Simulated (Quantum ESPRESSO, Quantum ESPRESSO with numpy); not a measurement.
# What limits the mobility in GaN

Estimate the carrier mobilities of GaN from masses, dielectric constants, phonons and deformation potentials. The cell was relaxed beforehand at this level; its volume lies 3.5 % under that of the starting entry.

Calculated with Quantum ESPRESSO 7.5; DFT LDA, scalar-relativistic, plane waves, PseudoDojo norm-conserving pseudopotentials.

**1. Set-up**

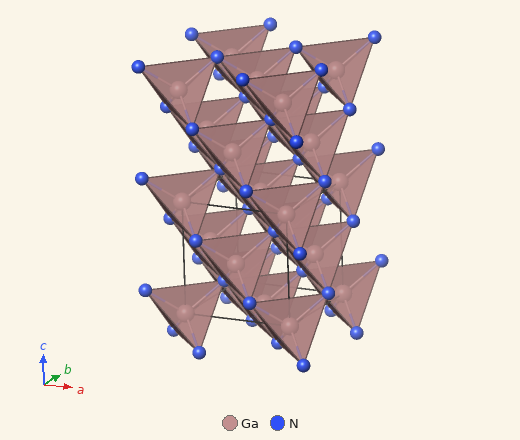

The cell as given, slightly off an axis (gallium pink, nitrogen blue). 1×1×2 cells are drawn. This picture shows the conventional cell, with its axes. Some periodic images of atoms are drawn too.

**2. Ground state**

The self-consistent density of the unstrained cell, on which its band runs build.

Contents of scf.in:

```
&CONTROL
  calculation = 'scf'
  prefix      = 'x'
  outdir      = './tmp'
  pseudo_dir  = './pseudo'
  tprnfor     = .true.
  tstress     = .true.
/
&SYSTEM
  ibrav       = 0
  nat         = 2
  ntyp        = 2
  ecutwfc     = 84.0
  occupations = 'fixed'
  nbnd        = 11
/
&ELECTRONS
  conv_thr         = 1.0d-12
  mixing_beta      = 0.7
  electron_maxstep = 100
/
ATOMIC_SPECIES
 Ga     69.7230  Ga.upf
 N      14.0070  N.upf
CELL_PARAMETERS angstrom
     0.000000000    2.226519994    2.226519994
     2.226519994    0.000000000    2.226519994
     2.226519994    2.226519994    0.000000000
ATOMIC_POSITIONS crystal
 Ga     0.000000000   0.000000000   0.000000000
 N      0.750000000   0.750000000   0.750000000
K_POINTS automatic
 10 10 10 0 0 0
```

On the command line:

```sh
OMP_NUM_THREADS=1 mpirun -n 4 pw.x -nk 4 -in scf.in > scf.out
```

The program printed:

```text
Program PWSCF v.7.5

     This program is part of the open-source Quantum ESPRESSO suite
     for quantum simulation of materials; please cite
         "P. Giannozzi et al., J. Phys.:Condens. Matter 21 395502 (2009);
         "P. Giannozzi et al., J. Phys.:Condens. Matter 29 465901 (2017);
         "P. Giannozzi et al., J. Chem. Phys. 152 154105 (2020);
     in publications or presentations arising from this work. More details at

     Message from routine setup:
[...]
Total force =     0.000000     Total SCF correction =     0.000000

     Computing stress (Cartesian axis) and pressure

          total   stress  (Ry/bohr**3)                   (kbar)     P=       -0.06
  -0.00000042   0.00000000   0.00000000           -0.06        0.00        0.00
   0.00000000  -0.00000042   0.00000000            0.00       -0.06        0.00
   0.00000000   0.00000000  -0.00000042            0.00        0.00       -0.06

     Writing all to output data dir ./tmp/x.save/ :
     XML data file, charge density, pseudopotentials, collected wavefunctions

   JOB DONE.
[key lines of the parts left out:]
!    total energy              =    -173.54946359 Ry
convergence has been achieved in  14 iterations
```

The job ended after 7.1 s (4 MPI ranks of Arm Neoverse V1, shared host; peak memory 0.08 GiB; 28 s of CPU time).

Numbers from this step:

| Quantity | Value |
| --- | --- |
| free energy | -2361.2607 eV |
| energy per atom | -1180.6304 eV |
| volume per atom | 11.04 Å³ |
| pressure | -0.006000 GPa |
| gap on the ground-state mesh | 2.009 eV |

At this level the gap is 2.01 eV on the k-mesh of the self-consistent run, which can miss the band edges.

**3. Curvature at the band edges**

The curvature is taken from levels at small steps around each extremum, in 13 directions and at two step lengths.

Contents of bands.in:

```
&CONTROL
  verbosity = 'high'
  calculation = 'bands'
  prefix      = 'x'
  outdir      = './tmp'
  pseudo_dir  = './pseudo'
/
&SYSTEM
  nbnd = 17
  ibrav       = 0
  nat         = 2
  ntyp        = 2
  ecutwfc     = 84.0
  occupations = 'fixed'
/
&ELECTRONS
  diago_full_acc = .true.
  diago_thr_init = 1.0d-9
  conv_thr         = 1.0d-12
  mixing_beta      = 0.7
  electron_maxstep = 100
/
ATOMIC_SPECIES
 Ga     69.7230  Ga.upf
 N      14.0070  N.upf
CELL_PARAMETERS angstrom
     0.000000000    2.226519994    2.226519994
     2.226519994    0.000000000    2.226519994
     2.226519994    2.226519994    0.000000000
ATOMIC_POSITIONS crystal
 Ga     0.000000000   0.000000000   0.000000000
 N      0.750000000   0.750000000   0.750000000
K_POINTS crystal
 106
   0.000000000  0.000000000  0.000000000 1
   0.000000000  0.002834893  0.002834893 1
   0.002834893  0.000000000  0.002834893 1
   0.002834893  0.002834893  0.000000000 1
   0.002004572  0.002004572  0.004009145 1
  -0.002004572  0.002004572  0.000000000 1
   0.002004572  0.004009145  0.002004572 1
  -0.002004572  0.000000000  0.002004572 1
      [... 98 more points cut here ...]
```

On the command line:

```sh
OMP_NUM_THREADS=1 mpirun -n 4 pw.x -nk 4 -in bands.in > bands.out
```

The program printed:

```text
[banner, memory and clock lines left out]
Program PWSCF v.7.5

     Atomic positions and unit cell read from directory:
     ./tmp/x.save/

     Message from routine setup:
     using ibrav=0 with symmetry is DISCOURAGED, use correct ibrav instead

     G-vector sticks info

     bravais-lattice index     =            0
     lattice parameter (alat)  =       5.9503  a.u.
     unit-cell volume          =     148.9726 (a.u.)^3
     number of atoms/cell      =            2
     number of atomic types    =            2
     number of electrons       =        18.00
[...]
k = 0.0040-0.0000 0.0000 (  1917 PWs)   bands (ev):

    -5.2859  -2.8733  -2.8733  -2.8733  -2.5254  -2.5254  10.8135  10.8145
[...]
29.7750

          k =-0.0000 0.0040 0.0000 (  1917 PWs)   bands (ev):

[...]
29.7750

          k = 0.0000-0.0000 0.0040 (  1917 PWs)   bands (ev):

[...]
29.7750

     [... levels at further points cut ...]
          k = 0.0087-0.0087-0.0087 (  1917 PWs)   bands (ev):

    -5.2841  -2.8731  -2.8731  -2.8728  -2.5254  -2.5254  10.7920  10.8130
    10.8130  12.8429  21.1912  21.2033  21.2033  28.6113  29.7199  29.7199
    29.7648

     XML data file, pseudopotentials, collected wavefunctions
```

Wall time 9.6 s (4 MPI ranks); peak memory 0.09 GiB.

Numbers from this step:

| Property | Result |
| --- | --- |
| gap | 2.009 eV |
| least direct gap at the extrema | 2.009 eV |

Principal masses from central differences at 0.008 and 0.03 1/Å; none where several bands meet, where no mass tensor could be fitted or where the gap at the point is too small for a parabola; 0.04 and 0.08 1/Å away from Γ, extrapolated to zero step, since the plane-wave count jumps with k. Band extrema:

```
      band  point  k1  k2  k3  valleys in the zone  degeneracy  E - E_VBM (eV)  direct gap there (eV)  m1 (m_e)  m2 (m_e)  m3 (m_e)  DOS mass of one valley (m_e)  conductivity mass (m_e)  non-parabolicity (1/eV)
conduction      Γ   0   0   0                    1           1           2.009                  2.009     0.181     0.181     0.181                         0.181                    0.181                        -
   valence      Γ   0   0   0                    1           3               0                  2.009         -         -         -                             -                        -                        -
```

The refined gap is 2.009 eV, within a few meV of the value on the ground-state mesh. The valence top is threefold here, which spin–orbit coupling would split.

**4. Deformation potentials**

Levels of different cells share no zero. Differences between bands need none; single edges are taken against the potential at the nuclei.

This step: DFT LDA, scalar-relativistic, plane waves, PseudoDojo norm-conserving pseudopotentials (Quantum ESPRESSO with numpy post-processing).

This step gave:

```yaml
bulk_modulus: 203.4 GPa
conduction_volume_potential: -6.381 eV, from the electrostatic potential at the nuclei
valence_volume_potential: 0.253 eV, from the electrostatic potential at the nuclei
c11: 290 GPa
c12: 159.4 GPa
c44: 160.7 GPa
shear_deformation_potential_b: -1.603 eV (Bir-Pikus, valence band at Γ)
shear_deformation_potential_d: -3.932 eV (Bir-Pikus, valence band at Γ)
effective_acoustic_potentials: 6.38, 5.55 eV, electrons and holes, as the scattering model takes them: the volume part, with a shear part where a uniaxial potential or b and d were obtained; below cubic symmetry the r.m.s. over the strain directions that were run, each counted once
volume_deformation_potential_of_the_gap: -6.634 eV, dE_gap/dlnV
pressure_coefficient_of_the_gap: 32.6 meV/GPa
```

Central differences at +-0.01; hydro per unit volume strain; trig: xy = yz = xz; mean over a degenerate set; potential at the nuclei: smooth potential under a Gaussian of 0.2 Å, mean over atoms; neither reference gives absolute potentials. Deformation, by row:

```
strain        band  point  kx (Å⁻¹)  ky (Å⁻¹)  kz (Å⁻¹)  dE/d(strain), from the electrostatic potential at the nuclei (eV)  the same from the deepest semicore band (eV)  lowest branch less the mean (eV)  highest branch less the mean (eV)
 hydro  conduction      Γ         0         0         0                                                             -6.381                                             -                                 -                                  -
 hydro     valence      Γ         0         0         0                                                              0.253                                             -                                 0                                  0
    zz  conduction      Γ         0         0         0                                                             -6.384                                             -                                 -                                  -
    zz     valence      Γ         0         0         0                                                              0.256                                             -                            -3.206                              1.603
  trig  conduction      Γ         0         0         0                                                             -0.123                                             -                                 -                                  -
  trig     valence      Γ         0         0         0                                                              0.003                                             -                            -13.62                               6.81
```

One per cent more volume, by uniform scaling, moves the gap of 2.01 eV by -66 meV.

**5. Zone-centre phonons and dielectric response**

Polar scattering is set by the two dielectric constants and the longitudinal optical modes, which linear response at the zone centre gives.

This step: DFT LDA, scalar-relativistic, plane waves, PseudoDojo norm-conserving pseudopotentials (Quantum ESPRESSO 7.5).

Contents of ph.in:

```
phonons
&INPUTPH
  prefix = 'x'
  outdir = './tmp'
  fildyn = 'g.dyn'
  tr2_ph = 1.0d-16
  epsil  = .true.
/
0.000000000 0.000000000 0.000000000
```

scf.in is that of step 2.

On the command line:

```sh
OMP_NUM_THREADS=1 mpirun -n 4 ph.x -nk 4 -in ph.in > ph.out
```

The program printed:

```text
[banner, memory and clock lines left out]
Program PHONON v.7.5

     ./tmp/x.save/

     IMPORTANT: XC functional enforced from input :
     Exchange-correlation= PW
                           (   1   4   0   0   0   0   0)
     Any further DFT definition will be discarded
     Please, verify this is what you really want

     G-vector sticks info

     Reading collected, re-writing distributed wavefunctions in ./tmp/

     Number and degeneracy of irreps per q-point
       N         xq(1)         xq(2)         xq(3)   N irreps
[...]
freq (    1) =       0.122540 [THz] =       4.087501 [cm-1]
     freq (    2) =       0.122540 [THz] =       4.087501 [cm-1]
     freq (    3) =       0.122540 [THz] =       4.087501 [cm-1]
     freq (    4) =      16.602690 [THz] =     553.806112 [cm-1]
     freq (    5) =      16.602690 [THz] =     553.806112 [cm-1]
     freq (    6) =      16.602690 [THz] =     553.806112 [cm-1]
 **************************************************************************

     Mode symmetry, T_d (-43m)  point group:

     freq (   1-   3) =          4.1  [cm-1]   --> T_2  G_15 P_4   I+R
     freq (   4-   6) =        553.8  [cm-1]   --> T_2  G_15 P_4   I+R
```

It took 2 min on 4 MPI ranks; peak memory 0.27 GiB; 8.1 min of CPU time.

This step gave:

* Γ frequencies: 4.09, 4.09, 4.09, 553.8, 553.8, 553.8 cm⁻¹ (negative: imaginary), no sum rule, no LO-TO term
* Γ symmetry: T_2 G_15 P_4 I+R, T_2 G_15 P_4 I+R, T_2 G_15 P_4 I+R, T_2 G_15 P_4 I+R, T_2 G_15 P_4 I+R, T_2 G_15 P_4 I+R

ε∞:

```
5.79 0.00 0.00
0.00 5.79 0.00
0.00 0.00 5.79
```

Born charge (rows field, columns displacement), before the sum rule (e), principal values of the symmetric part by kind of site:

```
atom  atoms with these values    low  middle   high   mean
 Ga1                        1   2.65    2.65   2.65   2.65
  N2                        1  -2.65   -2.65  -2.65  -2.65
```

In full for Ga1:

```
2.65 0.00 0.00
0.00 2.65 0.00
0.00 0.00 2.65
```

Normalised displacements of the dynamical-matrix file; no sum rule. The modes at Γ (shares of kinetic energy by element, %):

```
mode  frequency (cm⁻¹)          symmetry  Ga %  N %
   1               4.1  T_2 G_15 P_4 I+R    83   17
   2               4.1  T_2 G_15 P_4 I+R    83   17
   3               4.1  T_2 G_15 P_4 I+R    83   17
   4             553.8  T_2 G_15 P_4 I+R    17   83
   5             553.8  T_2 G_15 P_4 I+R    17   83
   6             553.8  T_2 G_15 P_4 I+R    17   83
```

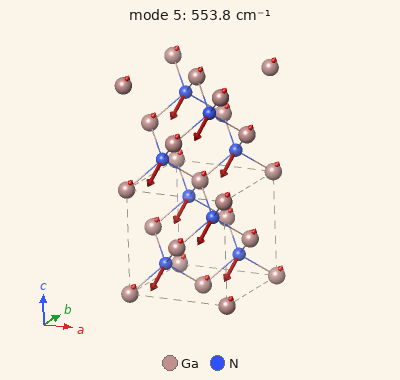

Displacement patterns of mode 5 at Γ; arrows are exaggerated. Bonds to atoms that aren't drawn are left out. 1×1×2 conventional cells are drawn. Some periodic images of atoms are drawn too.

**6. Modes, infrared intensities and the static constant**

The dynamical matrix is diagonalised with the sum rule, and the modes' dipoles give the ionic part of the static constant.

Contents of dynmat.in:

```
&INPUT
  fildyn = 'g.dyn'
  asr    = 'simple'
  fileig = 'dynmat.eig'
  lperm  = .true.
/
```

On the command line:

```sh
dynmat.x -in dynmat.in > dynmat.out
```

The program printed:

```text
[banner, memory and clock lines left out]
Program DYNMAT v.7.5

     Reading Dynamical Matrix from file g.dyn
     ...Force constants read
     ...epsilon and Z* read
     A direction for q was not specified:TO-LO splitting will be absent

     Polarizability (A^3 units)
     multiply by 0.384959 for Clausius-Mossotti correction
         8.419985   -0.000000   -0.000000
        -0.000000    8.419985   -0.000000
        -0.000000   -0.000000    8.419985

     IR activities are in (D/A)^2/amu units

# mode   [cm-1]    [THz]      IR
    1     -0.00   -0.0000    0.0000
    2     -0.00   -0.0000    0.0000
    3     -0.00   -0.0000    0.0000
    4    553.81   16.6028   13.8550
    5    553.81   16.6028   13.8550
    6    553.81   16.6028   13.8550

Electronic dielectric permittivity tensor (relative, adimensional)
[...]
... with zone-center polar mode contributions
[...]
0.000000   10.157502    0.000000
         0.000000    0.000000   10.157502
```

It took 0.45 s on 1 thread; peak memory 0.27 GiB.

This step gave:

```
frequencies : 0, 0, 0, 553.8, 553.8, 553.8 cm⁻¹
```

Unit eigenvectors of the mass-weighted matrix after the sum rule; no LO-TO term. The modes at Γ (shares of kinetic energy by element, %):

```
mode  frequency (cm⁻¹)          symmetry  Ga %  N %
   1               0.0  T_2 G_15 P_4 I+R    83   17
   2               0.0  T_2 G_15 P_4 I+R    83   17
   3               0.0  T_2 G_15 P_4 I+R    83   17
   4             553.8  T_2 G_15 P_4 I+R    17   83
   5             553.8  T_2 G_15 P_4 I+R    17   83
   6             553.8  T_2 G_15 P_4 I+R    17   83
```

Each mode apart, no LO-TO term. Infrared lines, with heights relative to the strongest:

```
position (cm⁻¹)  lines merged             label  IR intensity, relative
            554             3  T_2 G_15 P_4 I+R                     100
```

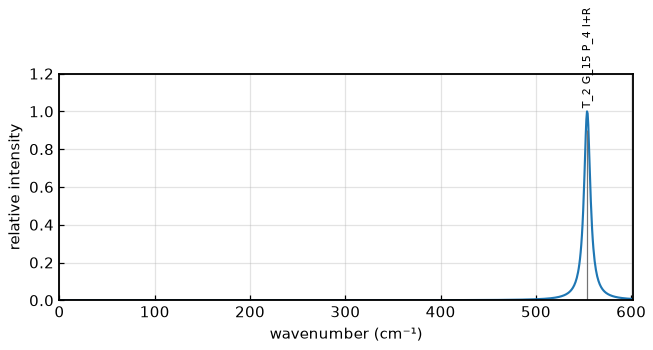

The infrared spectrum, broadened with Lorentzians of width 8 cm⁻¹; bars mark the lines.

ε₀ (ions relaxed, fixed cell):

```
10.16  0.00  0.00
 0.00 10.16  0.00
 0.00  0.00 10.16
```

**7. Zone-centre modes with the field of longitudinal waves**

Contents of dynmat.in:

```
&INPUT
  fildyn = 'g.dyn'
  asr    = 'simple'
  fileig = 'dynmat.eig'
  q(1)   = 1.0
  q(2)   = 0.0
  q(3)   = 0.0
/
```

On the command line:

```sh
dynmat.x -in dynmat.in > dynmat.out
```

The program printed:

```text
[banner, memory and clock lines left out]
Program DYNMAT v.7.5

     Reading Dynamical Matrix from file g.dyn
     ...Force constants read
     ...epsilon and Z* read

     Polarizability (A^3 units)
     multiply by 0.384959 for Clausius-Mossotti correction
         8.419985   -0.000000   -0.000000
        -0.000000    8.419985   -0.000000
        -0.000000   -0.000000    8.419985

     IR activities are in (D/A)^2/amu units

# mode   [cm-1]    [THz]      IR
    1     -0.00   -0.0000    0.0000
    2     -0.00   -0.0000    0.0000
    3      0.00    0.0000    0.0000
    4    553.81   16.6028   13.8550
    5    553.81   16.6028   13.8550
    6    733.33   21.9847   13.8550
```

Wall time 0.45 s (1 thread); peak memory 0.27 GiB.

This step gave:

```
frequencies : 0, 0, 0, 553.8, 553.8, 733.3 cm⁻¹
```

(Part 1 of 2 ends here.)

[Launcher and loader lines and one remark on files are left out of these logs.]

[Logs are printed without paths, hosts, clocks, repeated set-up lines and the standing remarks that a program may print on its own settings, such as how far it seeks lower states.]

[Hosts, paths, dates, database ids (printed as entryN), source tags and the programs' standing remarks are cut or masked in the printed files.]
